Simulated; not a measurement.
**Single-point calculation of Bi₂CCl**

The run: single-point calculation of Bi₂CCl (R-3m, 16 atoms in the cell). Method and program: DFT PBE, scalar-relativistic, plane waves, PAW, no spin polarisation.

The structure derives from a Materials Project entry. It belongs to a series of runs on one base structure; here: all 8 sites taken by Bi. Figures and captions count atoms from 1; the log counts them from 0 in places.

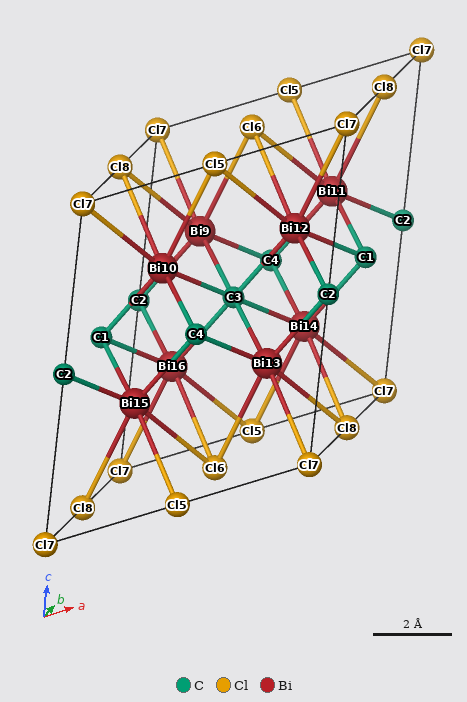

Figure 1. The structure as given in the input (ball-and-stick view of the cell of the calculation, seen slightly off an axis; atoms are numbered from 1 in the order of the input). An atom can appear more than once, as a periodic image. Near neighbours in the periodic cell (some may lie outside the picture): C has 6 Bi at 2.56 Å; Cl has 6 Bi at 3.21 Å; Bi has 3 C at 2.56 Å and 3 Cl at 3.21 Å.

**Input**
```yaml
crystal:
  lattice:
    - [-7.2379236083, 0.0, 0.0]
    - [-3.6189618041, 6.2682257154, -1.5e-09]
    - [-3.6189618041, 2.08940857, -7.8569283011]
  atoms:
    - { symbol: C, position: [0.0, 0.5, 0.5] }
    - { symbol: C, position: [0.0, 0.0, 0.5] }
    - { symbol: C, position: [0.5, 0.5, 0.5] }
    - { symbol: C, position: [0.5, 0.0, 0.5] }
    - { symbol: Cl, position: [0.5, 0.0, 1.0] }
    - { symbol: Cl, position: [0.5, 0.5, 0.0] }
    - { symbol: Cl, position: [0.0, 0.0, 1.0] }
    - { symbol: Cl, position: [0.0, 0.5, 0.0] }
    - { symbol: Bi, position: [0.2702811457, 0.7702811457, 0.6891565628] }
    - { symbol: Bi, position: [0.2702811457, 0.2702811457, 0.6891565628] }
    - { symbol: Bi, position: [0.7702811457, 0.7702811457, 0.6891565628] }
    - { symbol: Bi, position: [0.7702811457, 0.2702811457, 0.6891565628] }
    - { symbol: Bi, position: [0.7297188543, 0.2297188543, 0.3108434372] }
    - { symbol: Bi, position: [0.7297188543, 0.7297188543, 0.3108434372] }
    - { symbol: Bi, position: [0.2297188543, 0.2297188543, 0.3108434372] }
    - { symbol: Bi, position: [0.2297188543, 0.7297188543, 0.3108434372] }
basis:
  ecutwfc: 420
kpoints:
  mp_grid: { grid: [6, 6, 4] }
hamiltonian:
  xc: pbe
scf:
  occupations: { method: gaussian, width: 0.05 }
output:
  forces: true
  stress: true
  eigenvalues: true
```

Machine: 8 threads of Arm Neoverse V1, 24 GiB of memory available, shared host.

Command:
```bash
dft run input.yaml --threads 8 --pin off --max-ram 14336MiB --backend cpu --events-out ev --progress --plain --runs-dir out
```

**The program's output**
```
Warning: crystal.symmetry: narrowed to the stabiliser of the k-point mesh — unitary ops 48 → 16; excluded 32 operations that carry a point of the 6×6×4 mesh (shift [0, 0, 0]) off the mesh (the run samples exactly the mesh kpoints.mp_grid names, as under crystal.symmetry.detect: false, and its converged state has the mesh's symmetry, not the crystal's; ε∞, the Born charges and the force constants of a linear response (`dielectric:` by the response, `phonons.method: dfpt`) are averaged over those of the crystal's operations that the state keeps within a tolerance, where `mesh_tensors`, `unaveraged_element` or `gamma_mean_max_change_ev_ang2` stands beside them; a row that `dielectric.field_direction` solves alone is averaged likewise, with nothing beside; a Γ-centred mesh of equal divisions is mapped onto itself by every operation and keeps the whole group, as does a half-shifted one under kpoints.further_shifts: images)
Engine: dft, aarch64-unknown-linux-gnu
Pseudopotentials: kind: paw
Pseudopotential: C, paw, valence charge 4, recommended cutoff 420 eV (normal), C.paw
Pseudopotential: Cl, paw, valence charge 7, recommended cutoff 420 eV (normal), Cl.paw
Pseudopotential: Bi, paw, valence charge 15, recommended cutoff 420 eV (normal), Bi.paw
Functional definition: PBE
  parameter kappa = 0.804
  parameter beta = 0.06672455060314922
  exchange = pbe_x(kappa = kappa, mu = beta*pi^2/3)
  correlation = pbe_c(beta = beta)
Crystal: 16 atoms, lattice volume = 356.460 Å³
Basis set: ecut = 420 eV, 6933 PW (Γ), exchange–correlation on 100×100×120 points (8 copies of the dense FFT grid, shifted against one another)
Bands: 99, of which v1, the nominal top of the filled ones, is band 82 counted from 1 (81 counted from 0)
Symmetry: 16 space group operations
k-points: 47 of 144
Non-local potential: C, projectors of the file, l = 0: 2, l = 1: 2, l = 2: 1
Non-local potential: Cl, projectors of the file, l = 0: 2, l = 1: 2, l = 2: 2
Non-local potential: Bi, projectors of the file, l = 0: 2, l = 1: 2, l = 2: 2, l = 3: 2
PAW form: soft (Blöchl's): semilocal exchange-correlation on the pseudo side does not see the compensation charge
PAW one-centre angular grid: C, 110 points (default); XC on 64 Gauss nodes
PAW one-centre angular grid: Cl, 110 points (default); XC on 64 Gauss nodes
PAW one-centre angular grid: Bi, 590 points (default); XC on 64 Gauss nodes
Initial density: superposition of atomic densities (neutral atoms: chi_scale 0, normalization atom), corrected by the library's trained network
Initial wavefunctions: pseudopotential atomic-orbital guess
Functional: x = pbe(κ = 0.804, μ = 0.2195149727645171), c = pbe(β = 0.06672455060314922)
SCF iter   1: F=—  HF=-104485.502073 eV  |F-HF|=—  |Δ(HF+E_count)|=         —  Δρ=3.19e-3  dr2=5.42e-2  ethr=1.77e-3  ⟨swp⟩=6.1  Hψ=18076  notcnv=0  defer=64
preconditioner: auto → Kerker (q_TF=auto, 2.397 Å⁻¹)  [metal: Δε(μ)=0.008 eV  Ē_g=17.026 eV  σ=0.050 eV  W_gap=0.09  n_scr=88 (ndim 8)  ℏωp=25.2 eV  f_vac=0.002  D(μ)=3.57/eV (n_scr^D=14)]
SCF iter   2: F=—  HF=-104485.486978 eV  |F-HF|=—  |Δ(HF+E_count)|=   1.51e-2  Δρ=1.31e-3  dr2=1.81e-2  ethr=3.31e-5  ⟨swp⟩=2.8  Hψ=8654  notcnv=0  defer=237
SCF iter   3: F=—  HF=-104485.485385 eV  |F-HF|=—  |Δ(HF+E_count)|=   1.59e-3  Δρ=6.08e-4  dr2=5.78e-3  ethr=1.11e-5  ⟨swp⟩=1.1  Hψ=4379  notcnv=0  defer=237
SCF iter   4: F=—  HF=-104485.484418 eV  |F-HF|=—  |Δ(HF+E_count)|=   9.67e-4  Δρ=2.02e-4  dr2=1.10e-3  ethr=3.53e-6  ⟨swp⟩=2.1  Hψ=5614  notcnv=0  defer=237
SCF iter   5: F=—  HF=-104485.484251 eV  |F-HF|=—  |Δ(HF+E_count)|=   1.67e-4  Δρ=1.12e-4  dr2=1.74e-4  ethr=6.72e-7  ⟨swp⟩=2.0  Hψ=5263  notcnv=0  defer=237
SCF iter   6: F=—  HF=-104485.484172 eV  |F-HF|=—  |Δ(HF+E_count)|=   7.83e-5  Δρ=3.39e-5  dr2=1.22e-5  ethr=1.06e-7  ⟨swp⟩=2.0  Hψ=5590  notcnv=0  defer=237
SCF iter   7: F=—  HF=-104485.484180 eV  |F-HF|=—  |Δ(HF+E_count)|=   7.91e-6  Δρ=1.25e-5  dr2=1.09e-6  ethr=7.42e-9  ⟨swp⟩=2.0  Hψ=5606  notcnv=0  defer=237
SCF iter   8: F=-104485.484180 eV  HF=-104485.484180 eV  |F-HF|=1.02e-8  |Δ(HF+E_count)|=   1.19e-9  Δρ=4.08e-6  dr2=8.26e-8  ethr=6.10e-11  ⟨swp⟩=9.5  Hψ=25528  notcnv=0
SCF 1 converged in 8 iterations: F = -104485.484180 eV  dr2 = 8.26e-8
  greatest PAW one-centre occupation: 0.989 electrons in one spin orbital (limit 2), on the Bi atom at site 15 (counted from 0), in its partial waves of l = 2
SCF converged after 8 iterations
Free energy (F): -104485.484180 eV
Harris-Foulkes:  -104485.484180 eV  (|F-HF|=1.02e-8)
Internal energy: -104485.479611 eV  (E = F + TS)
E sigma→0 (E₀):  -104485.481896 eV
Entropy (-TS):   -0.004569 eV (-0.286 meV/atom)
Fermi energy:    10.374616 eV
--- Per-component energies (eV) ---
  E_band       = -711.531278
  E_kinetic    = 3383.140052
  E_local      = -13357.052451  (includes V_loc(G=0)·N_el)
  E_nonlocal   = 4717.101066
  E_hartree    = 4359.351658
  E_xc         = -1829.071054
  E_vxc        = -1876.641893  (∫ρ·V_xc dr)
  E_paw        = -88332.991393  (= ΣΔE_a)
  E_vpaw       = -2296.775435  (= ΣTr[D̂ρ^β])
  E_aug_tail   = -0.003079  (compensation charges beyond the density's cutoff)
  E_ewald      = -13425.954410
  E_smearing   = -0.004569  (= −TS)
  E_closure    = -0.000000  (closes the sum)
  Σ components = -104485.484180   (vs F -104485.484180, Δ=0.00e0)
--- Forces (eV/Å), atoms counted from 1 ---
  atom   1  C      0.00000000     0.00000000    -0.00000000
  atom   2  C      0.00000000    -0.00000000    -0.00000000
  atom   3  C      0.00000000     0.00000000    -0.00000000
  atom   4  C      0.00000000     0.00000000    -0.00000000
  atom   5  Cl     0.00000000    -0.00000000     0.00000000
  atom   6  Cl    -0.00000000    -0.00000000    -0.00000000
  atom   7  Cl    -0.00000000     0.00000000     0.00000000
  atom   8  Cl    -0.00000000    -0.00000000     0.00000000
  atom   9  Bi     0.00558915    -0.00322690     0.00895891
  atom  10  Bi     0.00558915    -0.00322690     0.00895891
  atom  11  Bi     0.00558915    -0.00322690     0.00895891
  atom  12  Bi     0.00558915    -0.00322690     0.00895891
  atom  13  Bi    -0.00558915     0.00322690    -0.00895891
  atom  14  Bi    -0.00558915     0.00322690    -0.00895891
  atom  15  Bi    -0.00558915     0.00322690    -0.00895891
  atom  16  Bi    -0.00558915     0.00322690    -0.00895891
  max |Σ_I F_I| component: 1.39e-17 eV/Å
--- Stress (GPa, compression-positive) ---
        0.042780      -0.028589      -0.062594
       -0.028589       0.009768       0.036139
       -0.062594       0.036139      -0.052696
  P = ⅓ Tr σ = -0.0000 GPa (-0.000 kbar)
--- Band table (eV; the first three rows and the last of 47) ---
  k-point 0: bands = ["-13.0966", "-13.0966", "-13.0963", "-13.0907", "-13.0905", "-13.0905", "-13.0778", "-13.0724", "-13.0686", "-13.0686", "-13.0679", "-13.0423", "-13.0420", "-13.0414", "-13.0412", "-13.0412", "-13.0407", "-13.0405", "-13.0405", "-13.0403", "-13.0396", "-13.0022", "-13.0018", "-12.9836", "-12.9833", "-12.9833", "-12.9778", "-12.9778", "-12.9776", "-12.9773", "-12.9767", "-12.9655", "-12.9651", "-12.9651", "-12.9328", "-12.9328", "-12.9328", "-12.9274", "-12.9274", "-12.9274", "-5.4482", "-4.7387", "-4.7387", "-4.7387", "-3.9556", "-1.8058", "-1.0387", "-1.0387", "-1.0384", "-0.9809", "-0.9809", "-0.9809", "1.5033", "1.5037", "1.5037", "3.3968", "4.2727", "4.2727", "4.2727", "5.5714", "5.5714", "5.5714", "5.9537", "6.9383", "6.9384", "6.9384", "7.1359", "7.1359", "7.1359", "8.0269", "8.0270", "8.0444", "8.0444", "8.0445", "8.7272", "8.7274", "8.7274", "9.0613", "9.0613", "9.0613", "9.3376", "9.3378", "10.6498", "10.6914", "10.9624", "10.9625", "10.9625", "11.9626", "11.9626", "11.9628", "13.0058", "13.0063", "13.5927", "13.5929", "13.5929", "14.5413", "15.0740", "15.0743", "15.0743"]
  k-point 1: bands = ["-13.0966", "-13.0966", "-13.0962", "-13.0896", "-13.0894", "-13.0894", "-13.0773", "-13.0730", "-13.0687", "-13.0687", "-13.0680", "-13.0423", "-13.0419", "-13.0414", "-13.0411", "-13.0411", "-13.0404", "-13.0404", "-13.0404", "-13.0403", "-13.0396", "-13.0023", "-13.0019", "-12.9843", "-12.9840", "-12.9840", "-12.9781", "-12.9781", "-12.9778", "-12.9773", "-12.9767", "-12.9658", "-12.9655", "-12.9655", "-12.9328", "-12.9327", "-12.9327", "-12.9274", "-12.9274", "-12.9274", "-5.3983", "-4.7399", "-4.7399", "-4.7399", "-4.1197", "-1.5613", "-1.0618", "-1.0618", "-1.0616", "-0.9299", "-0.9299", "-0.9299", "1.3999", "1.4002", "1.4002", "2.9060", "4.5009", "4.5009", "4.5010", "5.8481", "5.8481", "5.8481", "6.3182", "6.3182", "6.3182", "6.5970", "7.2366", "7.2366", "7.2367", "7.8804", "7.8804", "7.8805", "8.0289", "8.0289", "8.3987", "8.3988", "8.3988", "9.3280", "9.3282", "9.4364", "9.4365", "9.4365", "9.8736", "11.3286", "11.6192", "11.6192", "11.6192", "12.1875", "12.1875", "12.1877", "13.0883", "13.0888", "13.1138", "13.1139", "13.1139", "14.0059", "15.0181", "15.0181", "15.0183"]
  k-point 2: bands = ["-13.0965", "-13.0965", "-13.0961", "-13.0885", "-13.0883", "-13.0883", "-13.0765", "-13.0737", "-13.0688", "-13.0688", "-13.0681", "-13.0422", "-13.0419", "-13.0415", "-13.0411", "-13.0411", "-13.0403", "-13.0403", "-13.0402", "-13.0402", "-13.0396", "-13.0023", "-13.0019", "-12.9850", "-12.9847", "-12.9847", "-12.9783", "-12.9783", "-12.9781", "-12.9774", "-12.9768", "-12.9662", "-12.9658", "-12.9658", "-12.9328", "-12.9327", "-12.9327", "-12.9274", "-12.9274", "-12.9274", "-5.3392", "-4.7411", "-4.7411", "-4.7411", "-4.2760", "-1.3148", "-1.0756", "-1.0756", "-1.0754", "-0.8862", "-0.8862", "-0.8862", "1.2992", "1.2995", "1.2995", "2.4923", "4.9291", "4.9291", "4.9291", "5.5458", "5.5458", "5.5458", "6.3398", "6.3398", "6.3398", "7.2668", "7.4429", "7.4430", "7.4430", "7.6152", "7.6152", "7.6154", "7.7900", "7.7901", "7.7901", "8.0309", "8.0309", "9.3185", "9.3187", "9.3200", "10.0401", "10.0403", "10.0403", "11.6651", "12.2502", "12.2503", "12.2503", "12.4457", "12.4457", "12.4460", "12.5851", "12.5853", "12.5853", "13.1810", "13.1816", "13.5295", "14.7151", "14.7151", "14.7153"]
  k-point 46: bands = ["-13.0808", "-13.0808", "-13.0791", "-13.0791", "-13.0658", "-13.0658", "-13.0617", "-13.0617", "-13.0572", "-13.0572", "-13.0482", "-13.0482", "-13.0305", "-13.0305", "-13.0301", "-13.0301", "-13.0222", "-13.0222", "-13.0180", "-13.0180", "-13.0066", "-13.0066", "-13.0058", "-13.0058", "-12.9943", "-12.9943", "-12.9939", "-12.9939", "-12.9916", "-12.9916", "-12.9904", "-12.9904", "-12.9761", "-12.9761", "-12.9722", "-12.9722", "-12.9548", "-12.9548", "-12.9446", "-12.9446", "-5.0863", "-5.0863", "-4.7431", "-4.7431", "-3.2266", "-3.2266", "-1.6615", "-1.6615", "-0.9717", "-0.9717", "-0.1254", "-0.1254", "1.3102", "1.3102", "2.6607", "2.6607", "5.3872", "5.3872", "5.9380", "5.9380", "6.1001", "6.1001", "6.2590", "6.2590", "6.3140", "6.3140", "6.3528", "6.3528", "7.2504", "7.2504", "7.4186", "7.4186", "7.5613", "7.5613", "7.6666", "7.6666", "8.4140", "8.4140", "8.4622", "8.4622", "10.5650", "10.5650", "11.3605", "11.3605", "11.7459", "11.7459", "11.8842", "11.8842", "12.3637", "12.3637", "12.9943", "12.9943", "13.2698", "13.2698", "13.8898", "13.8898", "14.2238", "14.2238", "14.2542"]
```

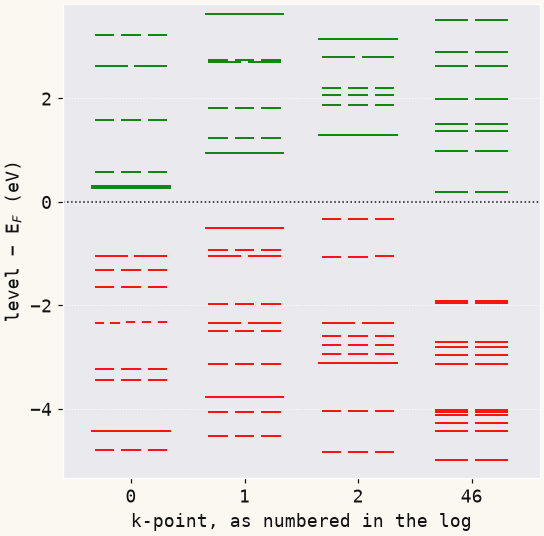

Figure 2. Kohn–Sham levels near the Fermi level (dotted) at the few k-points that the log prints; levels within 0.02 eV of each other stand side by side. The system is metallic on the full mesh.

**Key numbers**

| quantity | value |
| --- | --- |
| outcome | converged |
| space group (tolerance 0.01 Å) | R-3m (166) |
| electrons treated | 164 |
| free energy | −104485.4842 eV |
| Fermi energy | 10.375 eV |
| gap on the k-point mesh | none (metallic) |
| pressure | 0.00 GPa |
| largest force (length of the vector) | 0.011 eV/Å |
| wall time | 12 s (CPU time 94 s) |
| peak memory | 2.4 GiB |

**Remarks**

Warnings of the run: the k-point mesh lowers the symmetry that the run can use. Spin–orbit coupling is left out, which matters for Bi.
